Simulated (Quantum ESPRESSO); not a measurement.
## SnAs (Fm-3m): functionals and potentials for phonons

How much do the vibrations of SnAs (Fm-3m) move from one level of theory to another?

Calculated with Quantum ESPRESSO 7.5; DFT LDA, scalar-relativistic, plane waves, PseudoDojo norm-conserving pseudopotentials.

The database entry behind the starting cell differs from later determinations by our own check (an axis about 0.7 % short against later determinations), so it need not match the best structure at ambient conditions.

### Step 1. Set-up

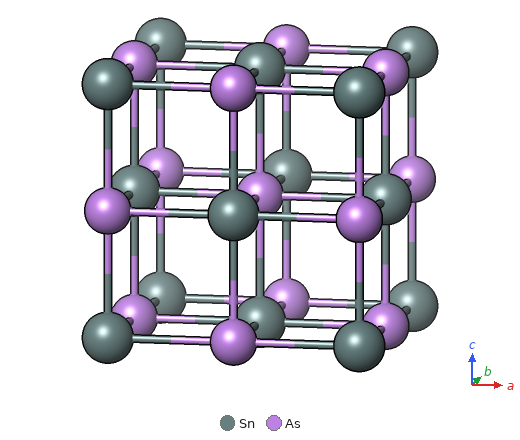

The starting structure, seen slightly off an axis (tin teal, arsenic purple). This picture shows the conventional cell, with its axes. Some periodic images of atoms are drawn too.

### Step 2. A probe with smearing

A cheap run with smearing and empty bands tells whether the crystal has a gap, which decides between fixed occupations and smearing later on.

The input, probe.in:

```
&CONTROL
  calculation = 'scf'
  prefix      = 'x'
  outdir      = './tmp'
  pseudo_dir  = './pseudo'
  tprnfor     = .true.
  tstress     = .true.
  verbosity   = 'high'
/
&SYSTEM
  ibrav       = 0
  nat         = 2
  ntyp        = 2
  ecutwfc     = 80.0
  occupations = 'smearing'
  smearing    = 'gaussian'
  degauss     = 0.01
/
&ELECTRONS
  conv_thr         = 1.0d-07
  mixing_beta      = 0.7
  electron_maxstep = 100
/
ATOMIC_SPECIES
 Sn    118.7100  Sn.upf
 As     74.9216  As.upf
CELL_PARAMETERS angstrom
    -2.840500000    0.000000000    2.840500000
     0.000000000    2.840500000    2.840500000
    -2.840500000    2.840500000    0.000000000
ATOMIC_POSITIONS crystal
 Sn     0.000000000   0.000000000   0.000000000
 As     0.500000000   0.500000000   0.500000000
K_POINTS automatic
 6 6 6 0 0 0
```

Started as:

```
OMP_NUM_THREADS=1 mpirun -n 4 pw.x -nk 4 -in probe.in > probe.out
```

Log:

```text
[banners, grids, parts of the stress and lines that vanish by symmetry left out]
Program PWSCF v.7.5
     Message from routine setup:
     using ibrav=0 with symmetry is DISCOURAGED, use correct ibrav instead
[...]
kinetic-energy cutoff     =      80.0000  Ry
     charge density cutoff     =     320.0000  Ry
     scf convergence threshold =      1.0E-07
[...]
Exchange-correlation= SLA  PW   NOGX NOGC
                           (   1   4   0   0   0   0   0)
[...]
48 Sym. Ops., with inversion, found
[...]
(     0          1          0      )
                  (     0          0          1      )
[...]
(  0.0000000  1.0000000  0.0000000 )
                  ( -0.0000000 -0.0000000  1.0000000 )
[...]
(     1          0         -1      )
                  (     0          0         -1      )
[...]
( -0.0000000 -1.0000000 -0.0000000 )
[...]
(     0          1         -1      )
                  (     0          1          0      )
[...]
( -1.0000000  0.0000000  0.0000000 )
                  (  0.0000000  1.0000000 -0.0000000 )
[...]
number of k points=    16  Gaussian smearing, width (Ry)=  0.0100
[...]
End of self-consistent calculation
[...]
the Fermi energy is    11.1293 ev
!    total energy              =    -369.11708441 Ry
[...]
convergence has been achieved in   6 iterations
[...]
atom    1 type  1   force =    -0.00000000   -0.00000000   -0.00000000
     atom    2 type  2   force =     0.00000000    0.00000000    0.00000000
[...]
Total force =     0.000000     Total SCF correction =     0.000000
[...]
total   stress  (Ry/bohr**3)                   (kbar)     P=       -7.12
[...]
XML data file, charge density, pseudopotentials, collected wavefunctions

   JOB DONE.
```

The job ended after 4.6 s (4 MPI ranks of Arm Neoverse V1, shared host).

Read from the output:

```yaml
volume_per_atom: 22.92 Å³
pressure: -0.7120 GPa
gap_on_the_k_mesh: 0 eV
```

No gap opens on this mesh, so smearing is kept; the start stands at -0.71 GPa.

### Step 3. Relaxation

The relaxation runs at a cutoff a fifth above that of the response, since stress converges more slowly with the basis than frequencies do. Forces and stress are brought to rest with tight thresholds.

The input, relax.in:

```
&CONTROL
  calculation   = 'vc-relax'
  prefix        = 'x'
  outdir        = './tmp'
  pseudo_dir    = './pseudo'
  tprnfor       = .true.
  tstress       = .true.
  forc_conv_thr = 2.0d-05
  etot_conv_thr = 1.0d-07
  nstep         = 40
/
&SYSTEM
  ibrav       = 0
  nat         = 2
  ntyp        = 2
  ecutwfc     = 96
  occupations = 'smearing'
  smearing    = 'mv'
  degauss     = 0.02
/
&ELECTRONS
  conv_thr         = 1.0d-11
  mixing_beta      = 0.7
  electron_maxstep = 100
/
&IONS
/
&CELL
  press_conv_thr = 0.2
/
ATOMIC_SPECIES
 Sn    118.7100  Sn.upf
 As     74.9216  As.upf
CELL_PARAMETERS angstrom
    -2.840500000    0.000000000    2.840500000
     0.000000000    2.840500000    2.840500000
    -2.840500000    2.840500000    0.000000000
ATOMIC_POSITIONS crystal
 Sn     0.000000000   0.000000000   0.000000000
 As     0.500000000   0.500000000   0.500000000
K_POINTS automatic
 12 12 12 0 0 0
```

Started as:

```
OMP_NUM_THREADS=1 mpirun -n 4 pw.x -nk 4 -in relax.in > relax.out
```

Log:

```text
[banners, grids, parts of the stress and lines that vanish by symmetry left out]
[banner, memory and clock lines left out]
Program PWSCF v.7.5

[...]
kinetic-energy cutoff     =      96.0000  Ry
     charge density cutoff     =     384.0000  Ry
     scf convergence threshold =      1.0E-11
[...]
energy convergence thresh.=      1.0E-07
     force convergence thresh. =      2.0E-05
     press convergence thresh. =      2.0E-01
     Exchange-correlation= SLA  PW   NOGX NOGC
                           (   1   4   0   0   0   0   0)
[...]
48 Sym. Ops., with inversion, found
[...]
number of k points=    72  Marzari-Vanderbilt smearing, width (Ry)=  0.0200
[...]
End of self-consistent calculation
[...]
the Fermi energy is    11.4270 ev
!    total energy              =    -369.12064675 Ry
[...]
convergence has been achieved in   9 iterations
[...]
atom    1 type  1   force =     0.00000000   -0.00000000    0.00000000
     atom    2 type  2   force =    -0.00000000    0.00000000   -0.00000000
     Total force =     0.000000     Total SCF correction =     0.000000
[...]
total   stress  (Ry/bohr**3)                   (kbar)     P=       -5.15
[...]
number of bfgs steps    =   0
[...]
CELL_PARAMETERS (angstrom)
[...]
ATOMIC_POSITIONS (crystal)
Sn               0.0000000000        0.0000000000       -0.0000000000
As               0.5000000000        0.5000000000        0.5000000000
[...]
New effective cutoffs (rho, wfc):  384.32   96.17
[...]
End of self-consistent calculation
[...]
the Fermi energy is    11.4732 ev
!    total energy              =    -369.12066962 Ry
[...]
convergence has been achieved in   5 iterations
[...]
atom    1 type  1   force =     0.00000000   -0.00000000   -0.00000000
     atom    2 type  2   force =     0.00000000    0.00000000    0.00000000
     Total force =     0.000000     Total SCF correction =     0.000000
[...]
total   stress  (Ry/bohr**3)                   (kbar)     P=       -3.14
[...]
number of bfgs steps    =   1
[...]
CELL_PARAMETERS (angstrom)
[...]
ATOMIC_POSITIONS (crystal)
Sn               0.0000000000       -0.0000000000       -0.0000000000
As               0.5000000000        0.5000000000        0.5000000000
[...]
New effective cutoffs (rho, wfc):  385.33   96.42
[...]
End of self-consistent calculation
[...]
the Fermi energy is    11.5428 ev
!    total energy              =    -369.12068304 Ry
[...]
convergence has been achieved in   7 iterations
[...]
atom    1 type  1   force =     0.00000000    0.00000000   -0.00000000
     atom    2 type  2   force =     0.00000000    0.00000000    0.00000000
     Total force =     0.000000     Total SCF correction =     0.000000
[...]
total   stress  (Ry/bohr**3)                   (kbar)     P=       -0.10
[...]
number of bfgs steps    =   2
[...]
CELL_PARAMETERS (angstrom)
[...]
ATOMIC_POSITIONS (crystal)
Sn              -0.0000000000        0.0000000000        0.0000000000
As               0.5000000000        0.5000000000        0.5000000000
[...]
New effective cutoffs (rho, wfc):  385.36   96.43
[...]
End of self-consistent calculation
[...]
the Fermi energy is    11.5451 ev
!    total energy              =    -369.12068306 Ry
[...]
convergence has been achieved in   5 iterations
[...]
atom    1 type  1   force =    -0.00000000   -0.00000000   -0.00000000
     atom    2 type  2   force =     0.00000000    0.00000000    0.00000000
     Total force =     0.000000     Total SCF correction =     0.000000
[...]
total   stress  (Ry/bohr**3)                   (kbar)     P=        0.00
[...]
bfgs converged in   4 scf cycles and   3 bfgs steps
[...]
End of BFGS Geometry Optimization
     Final enthalpy           =    -369.1206830569 Ry
     File ./tmp/x.bfgs deleted, as requested
[...]
CELL_PARAMETERS (angstrom)
[...]
ATOMIC_POSITIONS (crystal)
Sn              -0.0000000000        0.0000000000        0.0000000000
As               0.5000000000        0.5000000000        0.5000000000
[...]
Final scf calculation at the relaxed structure.
[...]
kinetic-energy cutoff     =      96.0000  Ry
     charge density cutoff     =     384.0000  Ry
     scf convergence threshold =      1.0E-13
[...]
press convergence thresh. =      2.0E-01
     Exchange-correlation= SLA  PW   NOGX NOGC
                           (   1   4   0   0   0   0   0)
[...]
48 Sym. Ops., with inversion, found
[...]
number of k points=    72  Marzari-Vanderbilt smearing, width (Ry)=  0.0200
[...]
c_bands:  1 eigenvalues not converged
     c_bands:  1 eigenvalues not converged
     c_bands:  1 eigenvalues not converged
     c_bands:  1 eigenvalues not converged
[...]
End of self-consistent calculation
[...]
the Fermi energy is    11.5451 ev
!    total energy              =    -369.12068135 Ry
[...]
convergence has been achieved in  11 iterations
[...]
atom    1 type  1   force =    -0.00000000   -0.00000000    0.00000000
     atom    2 type  2   force =     0.00000000    0.00000000   -0.00000000
     Total force =     0.000000     Total SCF correction =     0.000000
[...]
total   stress  (Ry/bohr**3)                   (kbar)     P=       -0.00
[...]
XML data file, charge density, pseudopotentials, collected wavefunctions
```

Wall time 1.9 min (4 MPI ranks); 7.4 min of CPU time.

Step by step:

| step | energy less that of the first step (eV) | largest force (eV/Å) | pressure (GPa) | volume (Å³) |
| --- | --- | --- | --- | --- |
| 1 | 0.0000 | 0.0000 | -0.52 | 45.84 |
| 2 | -0.0003 | 0.0000 | -0.31 | 45.72 |
| 3 | -0.0005 | 0.0000 | -0.01 | 45.54 |
| 4 | -0.0005 | 0.0000 | 0.00 | 45.53 |
| 5 | -0.0005 | 0.0000 | 0.00 | 45.53 |

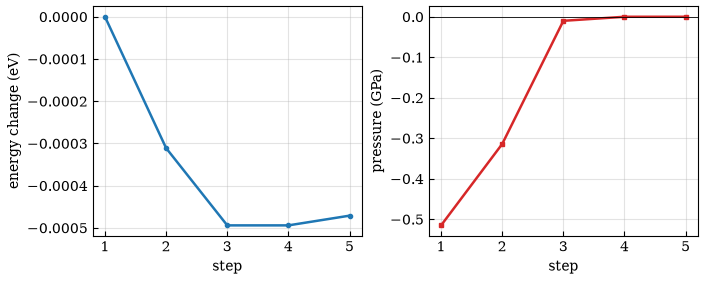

Energy and pressure along the relaxation.

```
conventional cell, symmetrised  before  after  change
                         a (Å)   5.681  5.668  -0.2 %
                         b (Å)   5.681  5.668  -0.2 %
                         c (Å)   5.681  5.668  -0.2 %
              volume (Å³/atom)   22.92  22.77  -0.7 %
```

The relaxed structure:

```
Sn As
1.0
    -2.83417    0.00000    2.83417
     0.00000    2.83417    2.83417
    -2.83417    2.83417    0.00000
Sn As
1 1
Direct
  0.00000 0.00000 0.00000
  0.50000 0.50000 0.50000
```

The last row of the table of steps is pw.x's closing run on a basis chosen anew for the final cell, so its energy can jump.

This step gave:

- volume per atom: 22.77 Å³
- pressure: 0 GPa

The volume changes by -0.7 % from the cell with which this run began.

### Step 4. Self-consistent run for the response

The response is built on this ground state, so it is converged far tighter than an energy would need. Smearing stays on, as the first look found no gap above 0.3 eV.

The input, scf.in:

```
&CONTROL
  calculation = 'scf'
  prefix      = 'x'
  outdir      = './tmp'
  pseudo_dir  = './pseudo'
  tprnfor     = .true.
  tstress     = .true.
/
&SYSTEM
  ibrav       = 0
  nat         = 2
  ntyp        = 2
  ecutwfc     = 80.0
  occupations = 'smearing'
  smearing    = 'mv'
  degauss     = 0.02
/
&ELECTRONS
  conv_thr         = 1.0d-12
  mixing_beta      = 0.7
  electron_maxstep = 100
/
ATOMIC_SPECIES
 Sn    118.7100  Sn.upf
 As     74.9216  As.upf
CELL_PARAMETERS angstrom
    -2.834167851    0.000000000    2.834167851
     0.000000000    2.834167851    2.834167851
    -2.834167851    2.834167851    0.000000000
ATOMIC_POSITIONS crystal
 Sn     0.000000000   0.000000000   0.000000000
 As     0.500000000   0.500000000   0.500000000
K_POINTS automatic
 12 12 12 0 0 0
```

Started as:

```
OMP_NUM_THREADS=1 mpirun -n 4 pw.x -nk 4 -in scf.in > scf.out
```

Log:

```text
[banners, grids, parts of the stress and lines that vanish by symmetry left out]
[banner, memory and clock lines left out]
Program PWSCF v.7.5

[...]
kinetic-energy cutoff     =      80.0000  Ry
     charge density cutoff     =     320.0000  Ry
     scf convergence threshold =      1.0E-12
[...]
Exchange-correlation= SLA  PW   NOGX NOGC
                           (   1   4   0   0   0   0   0)
[...]
48 Sym. Ops., with inversion, found
[...]
number of k points=    72  Marzari-Vanderbilt smearing, width (Ry)=  0.0200
[...]
End of self-consistent calculation
[...]
the Fermi energy is    11.5451 ev
!    total energy              =    -369.12054973 Ry
[...]
convergence has been achieved in  10 iterations
[...]
atom    1 type  1   force =    -0.00000000   -0.00000000   -0.00000000
     atom    2 type  2   force =     0.00000000    0.00000000    0.00000000
     Total force =     0.000000     Total SCF correction =     0.000000
[...]
total   stress  (Ry/bohr**3)                   (kbar)     P=       -1.21
[...]
XML data file, charge density, pseudopotentials, collected wavefunctions
```

It took 26 s on 4 MPI ranks.

Numbers from this step:

```yaml
pressure: -0.121 GPa
```

The cell stands at -0.12 GPa, close enough for phonons.

### Step 5. Zone-centre response

At q = 0 one unit cell holds all displacements; symmetry groups them into irreducible representations that are solved one by one. With smeared occupations no response to a homogeneous field can be asked.

The input, ph.in:

```
phonons
&INPUTPH
  prefix       = 'x'
  outdir       = './tmp'
  fildyn       = 'g.dyn'
  tr2_ph       = 1.0d-18
  alpha_mix(1) = 0.4
  nmix_ph      = 8
/
0.000000000000 0.000000000000 0.000000000000
```

Started as:

```
OMP_NUM_THREADS=1 mpirun -n 4 ph.x -nk 4 -in ph.in > ph.out
```

Log:

```text
[banners, grids, parts of the stress and lines that vanish by symmetry left out]
[banner, memory and clock lines left out]
Program PHONON v.7.5

     ./tmp/x.save/

     IMPORTANT: XC functional enforced from input :
     Exchange-correlation= PW
                           (   1   4   0   0   0   0   0)
     Any further DFT definition will be discarded
     Please, verify this is what you really want

     G-vector sticks info

     Reading collected, re-writing distributed wavefunctions in ./tmp/

     Number and degeneracy of irreps per q-point
       N         xq(1)         xq(2)         xq(3)   N irreps
       1   0.000000000   0.000000000   0.000000000       2
        3   3

     Calculation of q =    0.0000000   0.0000000   0.0000000

     phonons

     bravais-lattice index     =            0
     lattice parameter (alat)  =       7.5742  a.u.
     unit-cell volume          =     307.2581 (a.u.)^3
     number of atoms/cell      =            2
     number of atomic types    =            2
     kinetic-energy cut-off    =      80.0000  Ry
     charge density cut-off    =     320.0000  Ry
     convergence threshold     =      1.0E-18
     beta                      =       0.4000
     number of iterations used =            8
     Exchange-correlation= PW
                           (   1   4   0   0   0   0   0)

     celldm(1)=    7.57425  celldm(2)=    0.00000  celldm(3)=    0.00000
     celldm(4)=    0.00000  celldm(5)=    0.00000  celldm(6)=    0.00000

     crystal axes: (cart. coord. in units of alat)
               a(1) = ( -0.7071  0.0000  0.7071 )
               a(2) = (  0.0000  0.7071  0.7071 )
               a(3) = ( -0.7071  0.7071  0.0000 )

     reciprocal axes: (cart. coord. in units 2 pi/alat)
               b(1) = ( -0.7071 -0.7071  0.7071 )
               b(2) = (  0.7071  0.7071  0.7071 )
               b(3) = ( -0.7071  0.7071 -0.7071 )

     Atoms inside the unit cell:

     Cartesian axes

     site n.  atom      mass           positions (alat units)
        1  Sn    118.7100   tau(    1) = (    0.00000    0.00000    0.00000  )
        2  As     74.9216   tau(    2) = (   -0.70711    0.70711    0.70711  )

     Computing dynamical matrix for
                    q = (   0.0000000   0.0000000   0.0000000 )

     49 Sym.Ops. (with q -> -q+G )

     G cutoff =  465.0173  (  29627 G-vectors)     FFT grid: ( 45, 45, 45)

     number of k points=    72  Marzari-Vanderbilt smearing, width (Ry)=  0.0200
                       cart. coord. in units 2pi/alat
        k(    1) = (   0.0000000   0.0000000   0.0000000), wk =   0.0011574
        k(    2) = (  -0.0589256   0.0589256  -0.0589256), wk =   0.0092593
        k(    3) = (  -0.1178511   0.1178511  -0.1178511), wk =   0.0092593
        [... further k-points left out ...]

     PseudoPot. # 1 for Sn read from file:
     ./pseudo/Sn.upf
     Pseudo is Norm-conserving + core correction, Zval = 14.0
     Using radial grid of 1608 points,  6 beta functions with:
                l(1) =   0
                l(2) =   0
                l(3) =   1
                l(4) =   1
                l(5) =   2
                l(6) =   2

     PseudoPot. # 2 for As read from file:
     ./pseudo/As.upf
     Pseudo is Norm-conserving + core correction, Zval = 15.0
     Using radial grid of 1326 points,  6 beta functions with:
                l(1) =   0
                l(2) =   0
                l(3) =   1
                l(4) =   1
                l(5) =   2
                l(6) =   2

     Mode symmetry, O_h (m-3m)  point group:

     Atomic displacements:
     There are    2 irreducible representations

     Representation     1      3 modes -  To be done

     Representation     2      3 modes -  To be done

     Alpha used in Ewald sum =   2.8000

     Representation #   1 modes #   1   2   3

     Self-consistent Calculation
      iter #   1   av.it.:  10.3
      thresh= 1.000E-02 alpha_mix =  0.400 |ddv_scf|^2 =  4.704E-06
      iter #   2   av.it.:  15.1
      thresh= 2.169E-04 alpha_mix =  0.400 |ddv_scf|^2 =  6.817E-08
      iter #   3   av.it.:  15.8
      thresh= 2.611E-05 alpha_mix =  0.400 |ddv_scf|^2 =  3.371E-09
      iter #   4   av.it.:  15.2
      thresh= 5.806E-06 alpha_mix =  0.400 |ddv_scf|^2 =  6.456E-10
      iter #   5   av.it.:  15.4
      thresh= 2.541E-06 alpha_mix =  0.400 |ddv_scf|^2 =  1.821E-12
      iter #   6   av.it.:  15.2
      thresh= 1.349E-07 alpha_mix =  0.400 |ddv_scf|^2 =  6.016E-14
      iter #   7   av.it.:  15.4
      thresh= 2.453E-08 alpha_mix =  0.400 |ddv_scf|^2 =  6.828E-15
      iter #   8   av.it.:  15.6
      thresh= 8.263E-09 alpha_mix =  0.400 |ddv_scf|^2 =  4.371E-17
      iter #   9   av.it.:  16.1
      thresh= 6.612E-10 alpha_mix =  0.400 |ddv_scf|^2 =  1.420E-18
      iter #  10   av.it.:  15.9
      thresh= 1.192E-10 alpha_mix =  0.400 |ddv_scf|^2 =  1.836E-19

     End of self-consistent calculation

     Convergence has been achieved

     Representation #   2 modes #   4   5   6

     Self-consistent Calculation
      iter #   1   av.it.:   8.5
      thresh= 1.000E-02 alpha_mix =  0.400 |ddv_scf|^2 =  2.548E-06
      iter #   2   av.it.:  15.0
      thresh= 1.596E-04 alpha_mix =  0.400 |ddv_scf|^2 =  2.316E-08
      iter #   3   av.it.:  15.6
      thresh= 1.522E-05 alpha_mix =  0.400 |ddv_scf|^2 =  1.809E-09
      iter #   4   av.it.:  15.2
      thresh= 4.253E-06 alpha_mix =  0.400 |ddv_scf|^2 =  2.061E-10
      iter #   5   av.it.:  15.1
      thresh= 1.435E-06 alpha_mix =  0.400 |ddv_scf|^2 =  4.912E-12
      iter #   6   av.it.:  14.8
      thresh= 2.216E-07 alpha_mix =  0.400 |ddv_scf|^2 =  1.965E-14
      iter #   7   av.it.:  15.0
      thresh= 1.402E-08 alpha_mix =  0.400 |ddv_scf|^2 =  4.650E-15
      iter #   8   av.it.:  15.5
      thresh= 6.819E-09 alpha_mix =  0.400 |ddv_scf|^2 =  1.000E-16
      iter #   9   av.it.:  15.9
      thresh= 1.000E-09 alpha_mix =  0.400 |ddv_scf|^2 =  4.372E-19

     End of self-consistent calculation

     Convergence has been achieved

     Number of q in the star =    1
     List of q in the star:
          1   0.000000000   0.000000000   0.000000000

     Diagonalizing the dynamical matrix

     q = (    0.000000000   0.000000000   0.000000000 )

 **************************************************************************
     freq (    1) =       0.062284 [THz] =       2.077569 [cm-1]
     freq (    2) =       0.062284 [THz] =       2.077569 [cm-1]
     freq (    3) =       0.062284 [THz] =       2.077569 [cm-1]
     freq (    4) =       2.866567 [THz] =      95.618370 [cm-1]
     freq (    5) =       2.866567 [THz] =      95.618370 [cm-1]
     freq (    6) =       2.866567 [THz] =      95.618370 [cm-1]
 **************************************************************************

     Mode symmetry, O_h (m-3m)  point group:

     freq (   1-   3) =          2.1  [cm-1]   --> T_1u G_15  G_4- I
     freq (   4-   6) =         95.6  [cm-1]   --> T_1u G_15  G_4- I
```

The job ended after 8.3 min (4 MPI ranks; 33 min of CPU time).

Numbers from this step:

```yaml
largest_acoustic_frequency_at_the_zone_centre_before_the_sum_rule: 2.08 cm⁻¹
highest_optical_zone_centre_mode_no_lo_to_term: 95.62 cm⁻¹
lowest_optical_zone_centre_mode: 95.62 cm⁻¹
```

The acoustic modes at Γ come out as far as 2.1 cm⁻¹ from zero, where they should vanish, a small numerical error.

[end of part 1 of 3]

[Host names and launcher messages were left out of these logs when they were recorded.]

[Logs are printed without paths, hosts, clocks, repeated set-up lines and the standing remarks that a program may print on its own settings, such as how far it seeks lower states.]

[Hosts, paths, dates, database ids (printed as entryN), source tags and the programs' standing remarks are cut or masked in the printed files.]
